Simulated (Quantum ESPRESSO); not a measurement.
# Run report: I, band-structure run

- system: I (Fmmm, 1 atom in the cell)
- method: Kohn-Sham DFT of a periodic cell, PBE, spin-orbit coupling, PseudoDojo 0.4 FR PBE standard, no spin polarisation (Quantum ESPRESSO 7.5)

The structure derives from a Materials Project entry.

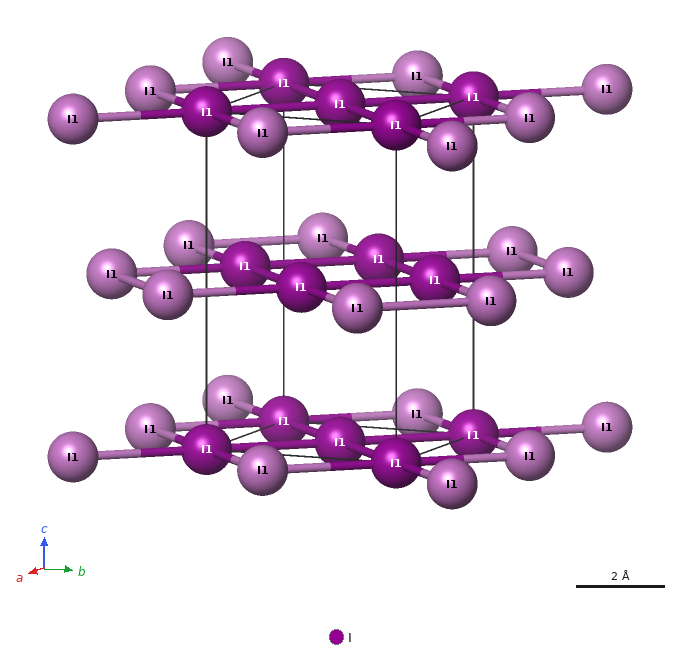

Fig. 1: The input geometry (ball-and-stick view of the cell 4 times as large as that of the calculation, set on its symmetry axes, seen slightly off an axis; neighbours outside the cell are drawn fainter; atoms are numbered from 1 in the order of the input). Near neighbours in the crystal (not all of them lie inside the picture): I has 4 I at 3.23 Å.

## Key numbers

- outcome: converged
- space group (tolerance 0.01 Å): Fmmm (69)
- electrons treated: 7
- free energy: −352.1952 eV
- Fermi energy of the self-consistent step: 4.097 eV
- gap on the k-point mesh: none (metallic)
- pressure: 1.02 GPa
- largest force (length of the vector): under 0.001 eV/Å
- hardware: 1 thread of Arm Neoverse V2, 24 GiB of memory available, shared host
- wall time: 3.8 min
- peak memory: 0.27 GiB

## Notes

The cell holds an odd number of electrons but the run has no spin polarisation, so it comes out as a metal.

## The input
```
&CONTROL
  calculation = 'scf'
  prefix = 'pwscf'
  outdir = './tmp'
  pseudo_dir = './pseudo'
  tprnfor = .true.
  tstress = .true.
  disk_io = 'low'
/
&SYSTEM
  ibrav = 0
  A = 4.56978285
  nat = 1
  ntyp = 1
  ecutwfc = 70
  nbnd = 18
  occupations = 'smearing'
  smearing = 'fd'
  degauss = 0.00367493
  noncolin = .true.
  lspinorb = .true.
/
&ELECTRONS
  conv_thr = 2d-10
  electron_maxstep = 120
  mixing_beta = 0.5
/
ATOMIC_SPECIES
I    126.9045 I.upf
CELL_PARAMETERS alat
   0.0000000000    0.5176614558    0.8555855411
   0.4797263981    0.0000000000    0.8555855411
   0.4797263981    0.5176614558    0.0000000000
ATOMIC_POSITIONS alat
I      0.0000000000    0.0000000000    0.0000000000
K_POINTS automatic
9 9 9 0 0 0
```

## File bands.in
```
&CONTROL
  calculation = 'bands'
  prefix = 'pwscf'
  outdir = './tmp'
  pseudo_dir = './pseudo'
  disk_io = 'low'
  verbosity = 'high'
/
&SYSTEM
  ibrav = 0
  A = 4.56978285
  nat = 1
  ntyp = 1
  ecutwfc = 70
  nbnd = 18
  occupations = 'smearing'
  smearing = 'fd'
  degauss = 0.00367493
  noncolin = .true.
  lspinorb = .true.
/
&ELECTRONS
  conv_thr = 1d-08
  electron_maxstep = 120
  mixing_beta = 0.5
  diago_full_acc = .true.
/
ATOMIC_SPECIES
I    126.9045 I.upf
CELL_PARAMETERS alat
   0.0000000000    0.5176614558    0.8555855411
   0.4797263981    0.0000000000    0.8555855411
   0.4797263981    0.5176614558    0.0000000000
ATOMIC_POSITIONS alat
I      0.0000000000    0.0000000000    0.0000000000
K_POINTS crystal
60
 0.0000000000  0.0000000000  0.0000000000 1
 0.0833333333  0.0000000000  0.0833333333 1
 0.1666666667  0.0000000000  0.1666666667 1
 0.2500000000  0.0000000000  0.2500000000 1
 0.3333333333  0.0000000000  0.3333333333 1
 0.4166666667  0.0000000000  0.4166666667 1
 0.5000000000  0.0000000000  0.5000000000 1
 0.5000000000  0.1138942365  0.6138942365 1
 0.4438020179  0.1621574570  0.6059594749 1
 0.3876040358  0.2104206774  0.5980247132 1
 0.3314060537  0.2586838978  0.5900899515 1
 0.2752080716  0.3069471183  0.5821551898 1
 0.2190100894  0.3552103387  0.5742204281 1
 0.1628121073  0.4034735591  0.5662856665 1
 0.1066141252  0.4517367796  0.5583509048 1
 0.0504161431  0.5000000000  0.5504161431 1
 0.0000000000  0.5000000000  0.5000000000 1
 0.0000000000  0.4375000000  0.4375000000 1
 0.0000000000  0.3750000000  0.3750000000 1
 0.0000000000  0.3125000000  0.3125000000 1
 0.0000000000  0.2500000000  0.2500000000 1
 0.0000000000  0.1875000000  0.1875000000 1
 0.0000000000  0.1250000000  0.1250000000 1
 0.0000000000  0.0625000000  0.0625000000 1
 0.0000000000  0.0000000000  0.0000000000 1
 0.1250000000  0.1250000000  0.0000000000 1
 0.2500000000  0.2500000000  0.0000000000 1
 0.3750000000  0.3750000000  0.0000000000 1
 0.5000000000  0.5000000000  0.0000000000 1
 0.5642262653  0.5000000000  0.0642262653 1
 0.6284525305  0.5000000000  0.1284525305 1
 0.6926787958  0.5000000000  0.1926787958 1
 0.7569050611  0.5000000000  0.2569050611 1
 0.8211313263  0.5000000000  0.3211313263 1
 0.8853575916  0.5000000000  0.3853575916 1
 0.9495838569  0.5000000000  0.4495838569 1
 0.8622775204  0.3622775204  0.5000000000 1
 0.7415183469  0.2794830925  0.5379647455 1
 0.6207591735  0.1966886645  0.5759294910 1
 0.5000000000  0.1138942365  0.6138942365 1
 0.5000000000  0.8861057635  0.3861057635 1
 0.5000000000  0.8217548029  0.3217548029 1
 0.5000000000  0.7574038423  0.2574038423 1
 0.5000000000  0.6930528817  0.1930528817 1
 0.5000000000  0.6287019212  0.1287019212 1
 0.5000000000  0.5643509606  0.0643509606 1
 0.5000000000  0.5000000000  0.0000000000 1
 0.0000000000  0.5000000000  0.5000000000 1
 0.1377224796  0.6377224796  0.5000000000 1
 0.8622775204  0.3622775204  0.5000000000 1
 0.7415183469  0.2415183469  0.5000000000 1
 0.6207591735  0.1207591735  0.5000000000 1
 0.5000000000  0.0000000000  0.5000000000 1
 0.5000000000  0.5000000000  0.5000000000 1
 0.4166666667  0.4166666667  0.4166666667 1
 0.3333333333  0.3333333333  0.3333333333 1
 0.2500000000  0.2500000000  0.2500000000 1
 0.1666666667  0.1666666667  0.1666666667 1
 0.0833333333  0.0833333333  0.0833333333 1
 0.0000000000  0.0000000000  0.0000000000 1
```

Run as:
```bash
OMP_NUM_THREADS=1 pw.x -in pw.in > pw.out
OMP_NUM_THREADS=1 pw.x -in bands.in > bands.out
```

## What the program printed
```
This program is part of the open-source Quantum ESPRESSO suite
     for quantum simulation of materials; please cite
         "P. Giannozzi et al., J. Phys.:Condens. Matter 21 395502 (2009);
         "P. Giannozzi et al., J. Phys.:Condens. Matter 29 465901 (2017);
         "P. Giannozzi et al., J. Chem. Phys. 152 154105 (2020);
          URL
     in publications or presentations arising from this work. More details at

     Message from routine setup:
     using ibrav=0 with symmetry is DISCOURAGED, use correct ibrav instead

     G-vector sticks info
     --------------------
     sticks:   dense  smooth     PW     G-vecs:    dense   smooth      PW
     Sum        1085    1085    323                21627    21627    3545

     Using Slab Decomposition

     bravais-lattice index     =            0
     lattice parameter (alat)  =       8.6356  a.u.
     unit-cell volume          =     273.6631 (a.u.)^3
     number of atoms/cell      =            1
     number of atomic types    =            1
     number of electrons       =         7.00
     number of Kohn-Sham states=           18
     kinetic-energy cutoff     =      70.0000  Ry
     charge density cutoff     =     280.0000  Ry
     scf convergence threshold =      2.0E-10
     mixing beta               =       0.5000
     number of iterations used =            8  plain     mixing
     Exchange-correlation= PBE
                           (   1   4   3   4   0   0   0)
     Non magnetic calculation with spin-orbit

     celldm(1)=   8.635638  celldm(2)=   0.000000  celldm(3)=   0.000000
     celldm(4)=   0.000000  celldm(5)=   0.000000  celldm(6)=   0.000000

     crystal axes: (cart. coord. in units of alat)
               a(1) = (   0.000000   0.517661   0.855586 )
               a(2) = (   0.479726   0.000000   0.855586 )
               a(3) = (   0.479726   0.517661   0.000000 )

     reciprocal axes: (cart. coord. in units 2 pi/alat)
               b(1) = ( -1.042261  0.965882  0.584395 )
               b(2) = (  1.042261 -0.965882  0.584395 )
               b(3) = (  1.042261  0.965882 -0.584395 )

     PseudoPot. # 1 for I  read from file:
     I.upf
     Pseudo is Norm-conserving + core correction, Zval =  7.0
     Generated using ONCVPSP code by D. R. Hamann
     Using radial grid of 1210 points, 10 beta functions with:
                l(1) =   0
                l(2) =   0
                l(3) =   1
                l(4) =   1
                l(5) =   1
                l(6) =   1
                l(7) =   2
                l(8) =   2
                l(9) =   2
               l(10) =   2

     atomic species   valence    mass     pseudopotential
     I                 7.00   126.90450     I ( 1.00)

      8 Sym. Ops., with inversion, found

   Cartesian axes

     site n.     atom                  positions (alat units)
         1        I      tau(   1) = (   0.0000000   0.0000000   0.0000000  )

     number of k points=   125  Fermi-Dirac smearing, width (Ry)=  0.0037

     Number of k-points >= 100: set verbosity='high' to print them.

     Dense  grid:    21627 G-vectors     FFT dimensions: (  45,  45,  36)

     Initial potential from superposition of free atoms

     starting charge       6.9999, renormalised to       7.0000
     Starting wfcs are    8 randomized atomic wfcs +   10 random wfcs

     Self-consistent Calculation

     iteration #  1     ecut=    70.00 Ry     beta= 0.50
     Davidson diagonalization with overlap
     ethr =  1.00E-02,  avg # of iterations =  7.7

     Threshold (ethr) on eigenvalues was too large:
     Diagonalizing with lowered threshold

     Davidson diagonalization with overlap
     ethr =  8.08E-05,  avg # of iterations =  5.0

     total energy              =     -25.88568922 Ry
     estimated scf accuracy    <       0.00569688 Ry

     iteration #  2     ecut=    70.00 Ry     beta= 0.50
     Davidson diagonalization with overlap
     ethr =  8.14E-05,  avg # of iterations =  1.0

     total energy              =     -25.88577982 Ry
     estimated scf accuracy    <       0.00064782 Ry

     iteration #  3     ecut=    70.00 Ry     beta= 0.50
     Davidson diagonalization with overlap
     ethr =  9.25E-06,  avg # of iterations =  3.5

     total energy              =     -25.88587203 Ry
     estimated scf accuracy    <       0.00001296 Ry

     iteration #  4     ecut=    70.00 Ry     beta= 0.50
     Davidson diagonalization with overlap
     ethr =  1.85E-07,  avg # of iterations =  3.1

     total energy              =     -25.88587336 Ry
     estimated scf accuracy    <       0.00000059 Ry

     iteration #  5     ecut=    70.00 Ry     beta= 0.50
     Davidson diagonalization with overlap
     ethr =  8.37E-09,  avg # of iterations =  1.9

     total energy              =     -25.88587342 Ry
     estimated scf accuracy    <          6.9E-09 Ry

     iteration #  6     ecut=    70.00 Ry     beta= 0.50
     Davidson diagonalization with overlap
     ethr =  9.88E-11,  avg # of iterations =  2.2

     total energy              =     -25.88587342 Ry
     estimated scf accuracy    <          4.7E-10 Ry

     iteration #  7     ecut=    70.00 Ry     beta= 0.50
     Davidson diagonalization with overlap
     ethr =  6.65E-12,  avg # of iterations =  2.0

     End of self-consistent calculation

     Number of k-points >= 100: set verbosity='high' to print the bands.

     the Fermi energy is     4.0967 ev

!    total energy              =     -25.88587342 Ry
     estimated scf accuracy    <          6.8E-11 Ry
     smearing contrib. (-TS)   =      -0.00040533 Ry
     internal energy E=F+TS    =     -25.88546810 Ry

     The total energy is F=E-TS. E is the sum of the following terms:
     one-electron contribution =       0.85887124 Ry
     hartree contribution      =       2.37342013 Ry
     xc contribution           =      -7.91469659 Ry
     ewald contribution        =     -21.20306287 Ry

     convergence has been achieved in   7 iterations

     Forces acting on atoms (cartesian axes, Ry/au):

     atom    1 type  1   force =     0.00000000    0.00000000    0.00000000

     Total force =     0.000000     Total SCF correction =     0.000000

     Computing stress (Cartesian axis) and pressure

          total   stress  (Ry/bohr**3)                   (kbar)     P=       10.20
   0.00007364   0.00000000  -0.00000000           10.83        0.00       -0.00
   0.00000000   0.00008610  -0.00000000            0.00       12.67       -0.00
  -0.00000000  -0.00000000   0.00004821           -0.00       -0.00        7.09

=------------------------------------------------------------------------------=
   JOB DONE.
=------------------------------------------------------------------------------=
```

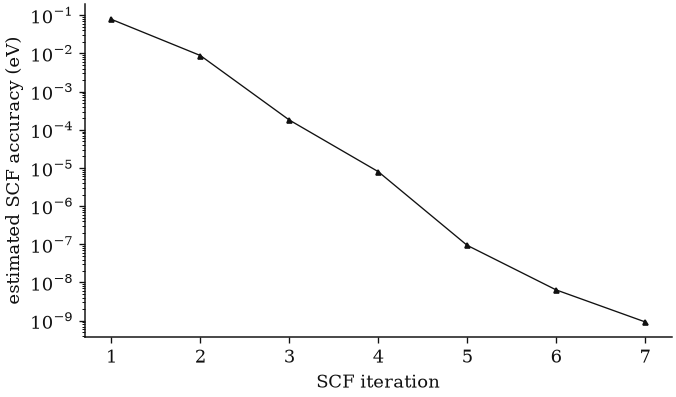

Fig. 2: Convergence of the self-consistent field: estimated SCF accuracy against the iteration. The field takes 7 iterations in all.
